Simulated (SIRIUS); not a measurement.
```xyz
6
Lattice="3.2748 0.0000 0.0000 0.0000 3.2748 0.0000 0.0000 0.0000 8.7765" Properties=species:S:1:pos:R:3 pbc="T T T"
Pd    0.0000    0.0000    3.0116
Pd    1.6374    1.6374    7.3998
Pd    0.0000    0.0000    5.7649
Pd    1.6374    1.6374    1.3768
Ti    0.0000    0.0000    0.0000
Ti    1.6374    1.6374    4.3882
```

Space group I4/mmm; a structure from a database of computed crystals, not necessarily the ambient phase.

Level of theory: SIRIUS, Kohn-Sham DFT of a periodic cell, PBEsol, all-electron FP-LAPW.

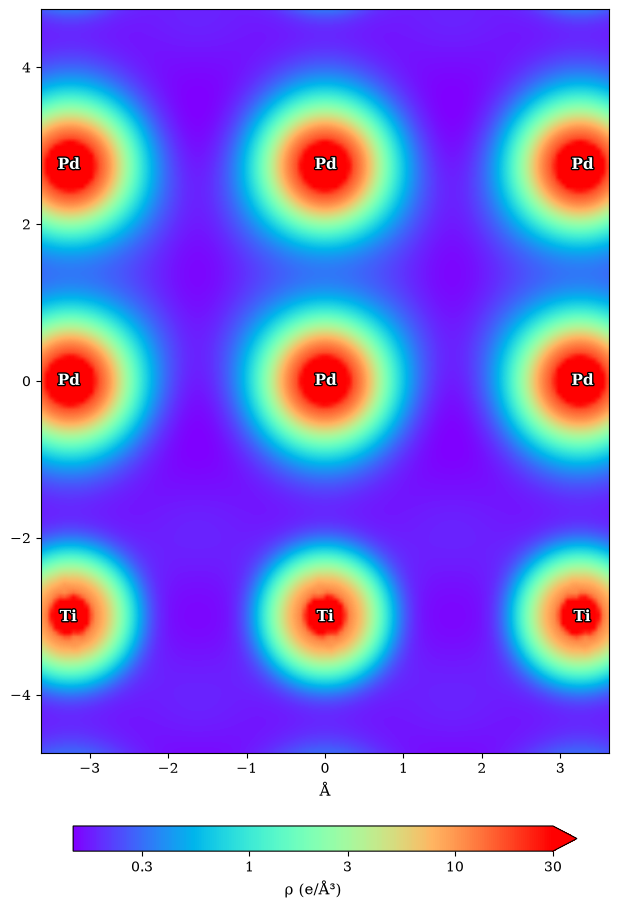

TiPd2. Total electron density on the (010) plane of the conventional cell.

The calculation treats all electrons.

### Describe what can be read from this map.

The section cuts through Pd and Ti sites.
Pd–Pd (2.75 Å): ρ at the midpoint is about 0.32 e/Å³.
Ti–Pd (3.01 Å): ρ is about 0.2 e/Å³ halfway.
Between the atoms the lowest density in this plane is 0.14 e/Å³.

The PBEsol single point behind this (3 atoms in its input) took 4.1 min on one thread of Intel Xeon Platinum 8488C (Sapphire Rapids). The host was shared, so the time is rough.
